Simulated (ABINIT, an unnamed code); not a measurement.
# A GW run on ZnSiAs2 (I-42d) in ABINIT, with inputs changed

What do changed inputs do to GW on ZnSiAs2 (I-42d)?

Program: ABINIT 10.8.3. Level of theory: LDA and many-body steps on it, plane waves. Results are calculated unless marked as measured.

## Step 1: Set-up

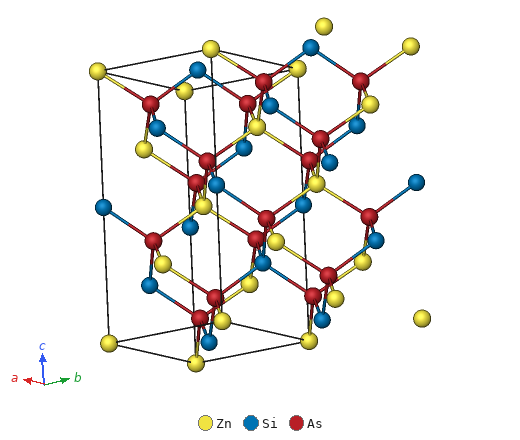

The cell as given, from a free direction (zinc yellow, silicon blue, arsenic red). 1×2×1 cells are drawn. This picture shows the conventional cell, with its axes. Bonds to atoms that aren't drawn are left out. Some periodic images of atoms are drawn too.

The cell and positions are those that the Materials Project relaxed with its own functionals (PBE, PBE+U or r2SCAN), kept fixed.

## Step 2: Screening, 2×2×2 mesh, 183 bands, screening to 114.3 eV

This step: ABINIT 10.8.3; RPA screening on LDA, plane waves, norm-conserving pseudopotentials.

The RPA dielectric matrix is built and inverted for each q.

run.abi reads:

```
acell 3*1.0 Angstrom
rprim 
  -2.803481440100 2.803481440100 5.469340040600
  2.803481440100 -2.803481440100 5.469340040600
  2.803481440100 2.803481440100 -5.469340040600
ntypat 3
znucl 30 14 33
natom 8
typat 1 1 2 2 3 3 3 3
xred 
  0.000000000000 0.000000000000 0.000000000000
  0.750000000000 0.250000000000 0.500000000000
  0.500000000000 0.500000000000 0.000000000000
  0.250000000000 0.750000000000 0.500000000000
  0.875000000000 0.862208280000 0.487208280000
  0.137791720000 0.625000000000 0.012791720000
  0.612208280000 0.125000000000 0.987208280000
  0.375000000000 0.387791720000 0.512791720000
pp_dirpath "pseudos"
pseudos "Zn.upf, Si.upf, As.upf"
ecut 44
ngkpt 2 2 2
nshiftk 1
shiftk 0 0 0
kptopt 1
chksymbreak 0
istwfk *1
occopt 1
irdwfk 1
optdriver 3
nband 183
ecuteps 4.2
inclvkb 2
awtr 1
symchi 1
indata_prefix "in"
outdata_prefix "out"
tmpdata_prefix "tmp"
gwmem 10
```

Launch:

```bash
> OMP_NUM_THREADS=1 mpirun -n 16 abinit run.abi > log
```

What it wrote:

```text
.Version 10.8.3 of ABINIT. v10.8.2 released Aug 2026.

 Symmetries : space group I-4 2 d (#122); Bravais tI (body-center tetrag.)
[... echo of the input left out ...]
== DATASET  1 ==================================================================
-   mpi_nproc: 16, omp_nthreads: 1 (-1 if OMP is not activated)

--- !DatasetInfo
iteration_state: {dtset: 1, }
dimensions: {natom: 8, nkpt: 4, mband: 183, nsppol: 1, nspinor: 1, nspden: 1, mpw: 16202, }
cutoff_energies: {ecut:  44.0, pawecutdg:  -1.0, }
electrons: {nelect:   1.40000000E+02, charge:   0.00000000E+00, occopt:   1.00000000E+00, tsmear:   1.00000000E-02, }

 SCREENING: Calculation of the susceptibility and dielectric matrices

 Based on a program developped by R.W. Godby, V. Olevano, G. Onida, and L. Reining.
 Incorporated in ABINIT by V. Olevano, G.-M. Rignanese, and M. Torrent.
.Using double precision arithmetic ; gwpc =  8

[... cell and pseudopotentials left out ...]
--------------------------------------------------------------------------------

 ==== K-mesh for the wavefunctions ====
 Number of points in the irreducible wedge :     4
[... list of points left out ...]
 Together with  8 symmetry operations and time-reversal symmetry
 yields     8 points in the full Brillouin Zone.

 ==== Q-mesh for the screening function ====
 Number of points in the irreducible wedge :     4
[... list of points left out ...]
 Together with  8 symmetry operations and time-reversal symmetry
 yields     8 points in the full Brillouin Zone.

 setmesh: FFT mesh size selected  =   120x  120x  120
          total number of points  =      1728000

 vcoul_init : cutoff-mode = AUXILIARY_FUNCTION
 q-points for optical limit:   1
     1)      0.000010    0.000020    0.000030

- screening: taking advantage of time-reversal symmetry
- Maximum band index for partially occupied states nbvw = 70
- Remaining bands to be divided among processors   nbcw = 113
- Number of bands treated by each node ~7

 Number of electrons calculated from density =  140.0000; Expected =  140.0000
 average of density, n =  0.120654
 r_s =    1.2554
 omega_plasma =   33.5063 [eV]

 calculating chi0 at frequencies [eV] :
  1    0.000000E+00    0.000000E+00
  2    0.000000E+00    3.350628E+01

--------------------------------------------------------------------------------
  q-point number  1        q = ( 0.000000, 0.000000, 0.000000) [r.l.u.]
--------------------------------------------------------------------------------
[... chi0 elements left out ...]
 For q-point:  0.000010 0.000020 0.000030
  dielectric constant =  42.4985
  dielectric constant without local fields =  45.8656

  Average fulfillment of the sum rule on Im[epsilon] for q-point    1 :     24.06  [%]
[... wings left out ...]
  q-point number  2        q = ( 0.500000, 0.000000, 0.000000) [r.l.u.]
--------------------------------------------------------------------------------
[... chi0 elements left out ...]
  Average fulfillment of the sum rule on Im[epsilon] for q-point    2 :     25.83  [%]

 [... 2 further q-points ...]
```

It took 15 min on 16 MPI ranks of Arm Neoverse V1, shared host; peak memory 8.4 GiB.

Numbers from this step:

* ε∞ with local fields, on this mesh, along the program's q direction: 42.50
* the same without local fields: 45.87
* plasma frequency: 33.51 eV
* plane waves in the screening matrix: 461

Local fields lower ε∞ by 7 %. On a Γ-centred mesh this coarse the value itself is usually too large, while a short band sum pulls it down.

## Step 3: Base

The self-energy is evaluated for the states that the input lists, and the levels follow from it, in one-shot runs by the linearised quasiparticle equation.

This step: G0W0 on LDA, plane waves, norm-conserving pseudopotentials.

Edit run.abi of step 2 so:

```diff
@@ -29,8 +29,15 @@
 irdwfk 1
-optdriver 3
+optdriver 4
 nband 183
+gwcalctyp 0
+ecutsigx 44
+symsigma 1
+nkptgw 1
+kptgw 
+  0.0000000000 0.0000000000 0.0000000000
+bdgw 
+  68 72
 ecuteps 4.2
-inclvkb 2
-awtr 1
-symchi 1
+irdscr 1
+ppmodel 1
 indata_prefix "in"
@@ -38,2 +45,2 @@
 tmpdata_prefix "tmp"
-gwmem 10
+gwmem 00
```

What it wrote:

```text
.Version 10.8.3 of ABINIT. v10.8.2 released Aug 2026.

 Symmetries : space group I-4 2 d (#122); Bravais tI (body-center tetrag.)
[... echo of the input left out ...]
== DATASET  1 ==================================================================
-   mpi_nproc: 16, omp_nthreads: 1 (-1 if OMP is not activated)

--- !DatasetInfo
iteration_state: {dtset: 1, }
dimensions: {natom: 8, nkpt: 4, mband: 183, nsppol: 1, nspinor: 1, nspden: 1, mpw: 16202, }
cutoff_energies: {ecut:  44.0, pawecutdg:  -1.0, }
electrons: {nelect:   1.40000000E+02, charge:   0.00000000E+00, occopt:   1.00000000E+00, tsmear:   1.00000000E-02, }

 SIGMA: Calculation of the GW corrections

 Based on a program developped by R.W. Godby, V. Olevano, G. Onida, and L. Reining.
 Incorporated in ABINIT by V. Olevano, G.-M. Rignanese, and M. Torrent.
.Using double precision arithmetic ; gwpc =  8

[... cell and pseudopotentials left out ...]
--------------------------------------------------------------------------------

 ==== K-mesh for the wavefunctions ====
 Number of points in the irreducible wedge :     4
[... list of points left out ...]
 Together with  8 symmetry operations and time-reversal symmetry
 yields     8 points in the full Brillouin Zone.

 ==== Q-mesh for screening function ====
 Number of points in the irreducible wedge :     4
[... list of points left out ...]
 Together with  8 symmetry operations and time-reversal symmetry
 yields     8 points in the full Brillouin Zone.

 vcoul_init : cutoff-mode = AUXILIARY_FUNCTION
 q-points for optical limit:   1
     1)      0.000010    0.000020    0.000030
 setmesh: FFT mesh size selected  =   180x  180x  180
          total number of points  =      5832000

 Number of electrons calculated from density =  140.0000; Expected =  140.0000
 average of density, n =  0.120654
 r_s =    1.2554
 omega_plasma =   33.5063 [eV]

 === KS Band Gaps ===
  >>>> For spin  1
   Minimum direct gap =   0.9333 [eV], located at k-point      :   0.0000  0.0000  0.0000
   Fundamental gap    =   0.9333 [eV], Top of valence bands at :   0.0000  0.0000  0.0000
                                       Bottom of conduction at :   0.0000  0.0000  0.0000
 SIGMA fundamental parameters:
 PLASMON POLE MODEL  1
 number of plane-waves for SigmaX                16159
 number of plane-waves for SigmaC and W            461
 number of plane-waves for wavefunctions         16159
 number of bands                                   183
 number of independent spin polarizations            1
 number of spinorial components                      1
 number of k-points in IBZ                           4
 number of q-points in IBZ                           4
 number of symmetry operations                       8
 number of k-points in BZ                            8
 number of q-points in BZ                            8
 number of frequencies for dSigma/dE                 9
 frequency step for dSigma/dE [eV]                0.25
 number of omega for Sigma on real axis              0
 max omega for Sigma on real axis  [eV]           0.00
 zcut for avoiding poles [eV]                     0.10

 EPSILON^-1 parameters (SCR file):
 dimension of the eps^-1 matrix on file            461
 dimension of the eps^-1 matrix used               461
 number of plane-waves for wavefunctions         16159
 number of bands                                   183
 number of q-points in IBZ                           4
 number of frequencies                               2
 number of real frequencies                          1
 number of imag frequencies                          1

 matrix elements of self-energy operator (all in [eV])

 Perturbative Calculation

--- !SelfEnergy_ee
iteration_state: {dtset: 1, }
kpoint     : [   0.000,    0.000,    0.000, ]
spin       : 1
KS_gap     :    0.933
QP_gap     :    1.623
Delta_QP_KS:    0.689
data: !SigmaeeData |
     Band     E0 <VxcDFT>   SigX SigC(E0)      Z dSigC/dE  Sig(E)    E-E0       E
       68   4.998 -14.656 -15.466   1.575   0.801  -0.248 -14.043   0.612   5.610
       69   4.998 -14.656 -15.466   1.575   0.801  -0.248 -14.043   0.612   5.610
       70   5.130 -14.679 -15.537   1.607   0.801  -0.249 -14.080   0.599   5.730
       71   6.064 -14.129  -9.281  -3.243   0.803  -0.246 -12.841   1.289   7.352
       72   6.202 -10.237  -6.163  -3.261   0.812  -0.231  -9.577   0.660   6.862

== END DATASET(S) ==============================================================
================================================================================

 -outvars: echo values of variables after computation  --------
           etotal      0.0000000000E+00
            nband         183
             nkpt           4
          spgroup         122
 [... the other variables as echoed above ...]

 Calculation completed.
```

It took 48 s on 16 MPI ranks; peak memory 18 GiB; 13 min of CPU time.

This step gave:

- G0W0 gap on the points computed: 1.132 eV
- starting gap on the mesh: 0.9334 eV
- k of the valence top: 0, 0, 0
- k of the conduction bottom: 0, 0, 0
- Z at the valence top: 0.801
- Z at the conduction bottom: 0.812
- least direct G0W0 gap on the computed points: 1.132 eV

The gap on the mesh goes from 0.93 eV to 1.13 eV, a correction of +0.20 eV.

## Step 4: Broadening of the poles

Edit run.abi of step 3 so:

```diff
@@ -42,2 +42,3 @@
 ppmodel 1
+zcut 0.01 eV
 indata_prefix "in"
```

What it wrote:

```text
.Version 10.8.3 of ABINIT. v10.8.2 released Aug 2026.

 Symmetries : space group I-4 2 d (#122); Bravais tI (body-center tetrag.)
[... echo of the input left out ...]
== DATASET  1 ==================================================================
-   mpi_nproc: 16, omp_nthreads: 1 (-1 if OMP is not activated)

--- !DatasetInfo
iteration_state: {dtset: 1, }
dimensions: {natom: 8, nkpt: 4, mband: 183, nsppol: 1, nspinor: 1, nspden: 1, mpw: 16202, }
cutoff_energies: {ecut:  44.0, pawecutdg:  -1.0, }
electrons: {nelect:   1.40000000E+02, charge:   0.00000000E+00, occopt:   1.00000000E+00, tsmear:   1.00000000E-02, }

 SIGMA: Calculation of the GW corrections

 Based on a program developped by R.W. Godby, V. Olevano, G. Onida, and L. Reining.
 Incorporated in ABINIT by V. Olevano, G.-M. Rignanese, and M. Torrent.
.Using double precision arithmetic ; gwpc =  8

[... cell and pseudopotentials left out ...]
--------------------------------------------------------------------------------

 ==== K-mesh for the wavefunctions ====
 Number of points in the irreducible wedge :     4
[... list of points left out ...]
 Together with  8 symmetry operations and time-reversal symmetry
 yields     8 points in the full Brillouin Zone.

 ==== Q-mesh for screening function ====
 Number of points in the irreducible wedge :     4
[... list of points left out ...]
 Together with  8 symmetry operations and time-reversal symmetry
 yields     8 points in the full Brillouin Zone.

 vcoul_init : cutoff-mode = AUXILIARY_FUNCTION
 q-points for optical limit:   1
     1)      0.000010    0.000020    0.000030
 setmesh: FFT mesh size selected  =   180x  180x  180
          total number of points  =      5832000

 Number of electrons calculated from density =  140.0000; Expected =  140.0000
[...]
number of q-points in IBZ                           4
 number of symmetry operations                       8
 number of k-points in BZ                            8
 number of q-points in BZ                            8
 number of frequencies for dSigma/dE                 9
 frequency step for dSigma/dE [eV]                0.25
 number of omega for Sigma on real axis              0
 max omega for Sigma on real axis  [eV]           0.00
 zcut for avoiding poles [eV]                     0.01

 EPSILON^-1 parameters (SCR file):
 dimension of the eps^-1 matrix on file            461
 dimension of the eps^-1 matrix used               461
 number of plane-waves for wavefunctions         16159
 number of bands                                   183
 number of q-points in IBZ                           4
 number of frequencies                               2
 number of real frequencies                          1
 number of imag frequencies                          1

 matrix elements of self-energy operator (all in [eV])

 Perturbative Calculation

--- !SelfEnergy_ee
iteration_state: {dtset: 1, }
kpoint     : [   0.000,    0.000,    0.000, ]
spin       : 1
KS_gap     :    0.933
QP_gap     :    1.623
Delta_QP_KS:    0.689
data: !SigmaeeData |
     Band     E0 <VxcDFT>   SigX SigC(E0)      Z dSigC/dE  Sig(E)    E-E0       E
       68   4.998 -14.656 -15.466   1.575   0.801  -0.248 -14.043   0.612   5.610
       69   4.998 -14.656 -15.466   1.575   0.801  -0.248 -14.043   0.612   5.610
       70   5.130 -14.679 -15.537   1.607   0.801  -0.249 -14.080   0.599   5.730
       71   6.064 -14.129  -9.281  -3.243   0.802  -0.246 -12.841   1.289   7.352
       72   6.202 -10.237  -6.163  -3.261   0.812  -0.231  -9.577   0.660   6.862

== END DATASET(S) ==============================================================
================================================================================

 -outvars: echo values of variables after computation  --------
           etotal      0.0000000000E+00
            nband         183
             nkpt           4
          spgroup         122
 [... the other variables as echoed above ...]

 Calculation completed.
```

Elapsed: 48 s, on 16 MPI ranks; peak memory 18 GiB.

Numbers from this step:

* G0W0 gap on the points computed: 1.132 eV
* starting gap on the mesh: 0.9334 eV
* k of the valence top: 0, 0, 0
* k of the conduction bottom: 0, 0, 0
* Z at the valence top: 0.801
* Z at the conduction bottom: 0.812
* least direct G0W0 gap on the computed points: 1.132 eV

Against G0W0 in ABINIT (2×2×2 mesh, 183 bands, screening to 114.3 eV, Godby-Needs plasmon pole), the gap moves by +0.000 eV.

## Step 5: Another k mesh than the file's

Edit run.abi of step 4 so:

```diff
@@ -21,3 +21,3 @@
 ecut 44
-ngkpt 2 2 2
+ngkpt 3 3 3
 nshiftk 1
@@ -42,3 +42,2 @@
 ppmodel 1
-zcut 0.01 eV
 indata_prefix "in"
```

What it wrote:

```text
.Version 10.8.3 of ABINIT. v10.8.2 released Aug 2026.

 Symmetries : space group I-4 2 d (#122); Bravais tI (body-center tetrag.)
================================================================================
 Values of the parameters that define the memory need of the present run
     intxc =       0    ionmov =       0      iscf =       7    lmnmax =       6
     lnmax =       6     mgfft =      80  mpssoang =       3    mqgrid =    3001
     natom =       8  nloc_mem =       1    nspden =       1   nspinor =       1
    nsppol =       1      nsym =       8    n1xccc =    2501    ntypat =       3
    occopt =       1   xclevel =       1
-    mband =         183        mffmem =           1         mkmem =           1
       mpw =       16215          nfft =      512000          nkpt =           6
================================================================================
  Rough estimation (10% accuracy) of disk space for files :
================================================================================

--------------------------------------------------------------------------------
------------- Echo of variables that govern the present computation ------------
--------------------------------------------------------------------------------
 -outvars: echo values of preprocessed input variables --------
            acell      1.8897261259E+00  1.8897261259E+00  1.8897261259E+00 Bohr

             bdgw          68      72
      chksymbreak           0
             ecut      4.40000000E+01 Hartree
          ecuteps      4.20000000E+00 Hartree
         ecutsigx      4.40000000E+01 Hartree
          ecutwfn      4.40000000E+01 Hartree
-          fftalg         312
            gwmem           0
           irdscr           1
           irdwfk           1

[...]
12 -1012 2 -1 1326                            pspcod,pspxc,lmax,lloc,mmax
     nproj     2     2     2
  pspatm : epsatm=   24.70505022
         --- l  ekb(1:nproj) -->
[...]
1   -6.627970   -2.087645
             2  -10.058836   -4.332574
 pspatm: atomic psp has been read  and splines computed

   2.31869281E+04                                ecore*ucvol(ha*bohr**3)
--------------------------------------------------------------------------------

--- !ERROR
message: |
    Cannot continue, basic dimensions/parameters reported in the header do not agree with input file.
    Check consistency between the content of the WFK external file and the input file.

--- !ERROR
message: |
    Cannot continue, basic dimensions/parameters reported in the header do not agree with input file.
    Check consistency between the content of the WFK external file and the input file.

--- from the log ---
Cannot continue, basic dimensions/parameters reported in the header do not agree with input file.
#6  0xb060ceeace13 in ???
#7  0x466988366573 in __libc_start_call_main
#8  0x466988366657 in __libc_start_main_impl
#9  0xb060ceea206f in ???
#1  0xbaf3b509a4c7 in ???
#2  0xbaf3b43c9ccf in ???
#3  0xbaf3b43d3853 in ???
#4  0xbaf3b433b927 in ???
#5  0xbaf3b432651f in ???
#6  0xbaf3b432ce13 in ???
#7  0x56d779786573 in __libc_start_call_main
#1  0xc0bd9836a4c7 in ???
#2  0xc0bd97699ccf in ???
#3  0xc0bd976a3853 in ???
#4  0xc0bd9760b927 in ???
#5  0xc0bd975f651f in ???
#6  0xc0bd975fce13 in ???
#7  0x463ea35f6573 in __libc_start_call_main
#8  0x463ea35f6657 in __libc_start_main_impl
#9  0xc0bd975f206f in ???
#10  0xffffffffffffffff in ???
#1  0xb5d1d4caa4c7 in ???
#2  0xb5d1d3fd9ccf in ???
#3  0xb5d1d3fe3853 in ???
#4  0xb5d1d3f4b927 in ???
#5  0xb5d1d3f3651f in ???
#6  0xb5d1d3f3ce13 in ???
#7  0x5c084c916573 in __libc_start_call_main
#8  0x5c084c916657 in __libc_start_main_impl
#9  0xb5d1d3f3206f in ???
#10  0xffffffffffffffff in ???
#7  0x406da2096573 in __libc_start_call_main
#8  0x406da2096657 in __libc_start_main_impl
    Check consistency between the content of the WFK external file and the input file.
```

Elapsed: 3.1 s, on 16 MPI ranks; peak memory 0.7 GiB.

The run stopped with an error after 3.1 s.

The program's words: Cannot continue, basic dimensions/parameters reported in the header do not agree with input file. #7  0x466988366573 in __libc_start_call_main #8  0x466988366657 in __libc_start_main_impl #7  0x56d779786573 in __libc_start_call_main #7  0x463ea35f6573 in __libc_start_call_main #8  0x463ea35f6657 in __libc_start_main_impl #7  0x5c084c916573 in __libc_start_call_main #8  0x5c084c916657 in __libc_sta

The fault put into this input: another k mesh than the file's.

## Step 6: Side by side

Times are wall times on 16 MPI ranks of Arm Neoverse V1, shared host, good to a factor of about two. A run's time includes the screening step that it read.

| run | mesh | bands | screening cutoff (eV) | DFT gap (eV) | gap on the mesh (eV) | direct (eV) | ε∞ used | time |
| --- | --- | --- | --- | --- | --- | --- | --- | --- |
| base | 2×2×2 | 183 | 114.3 | 0.933 | 1.132 | 1.132 | 42.50 | 16 min |
| broadening of the poles | 2×2×2 | 183 | 114.3 | 0.933 | 1.132 | 1.132 | 42.50 | 16 min |

## Step 7: Outcome

```json
{
 "base": "1.132 eV",
 "broadening of the poles": "1.132 eV",
 "known limits": "not at the basis limit; mesh may overstate the screening; no spin-orbit coupling; coarse k mesh"
}
```

**Reading.** Broadening of the poles: no change against base (keys changed: zcut). Bands and cutoff are finite, so the gap is not at the basis limit. The miss can reach some tenths of an eV and take either sign; the mesh is an error of its own. In the G0W0 runs levels were corrected at 1 k point alone, so a gap called «on the mesh» is the least over those, and an edge elsewhere would be missed. The 2×2×2 mesh is coarse for this cell, which bears on the long-range parts of exchange and screening. The RPA ε∞ on this mesh reaches over 25; with a narrow direct gap a coarse mesh can overstate it, and the correction is then too small. The many-body steps are scalar-relativistic: spin-orbit coupling is not in them.

[Paths, hosts, dates, memory and timing lines, banners, echoed tables and standing remarks are left out of the program output.]

[Logs are printed without paths, hosts, clocks, repeated set-up lines and the standing remarks that a program may print on its own settings, such as how far it seeks lower states.]

[Runs of the session that timed out or met a known fault of the program may be left out.]

[Hosts, paths, dates, database ids (printed as entryN), source tags and the programs' standing remarks are cut or masked in the printed files.]

[G0W0 gaps are taken among the corrected bands and points alone; a level outside them can change the order at an edge.]

[Where the unnamed code stands beside ABINIT at settings called matched, ABINIT's density can come from a denser mesh and the files from another edition; pairs whose starting gaps differed by over 0.03 eV were left out, so agreement reads better than it is.]
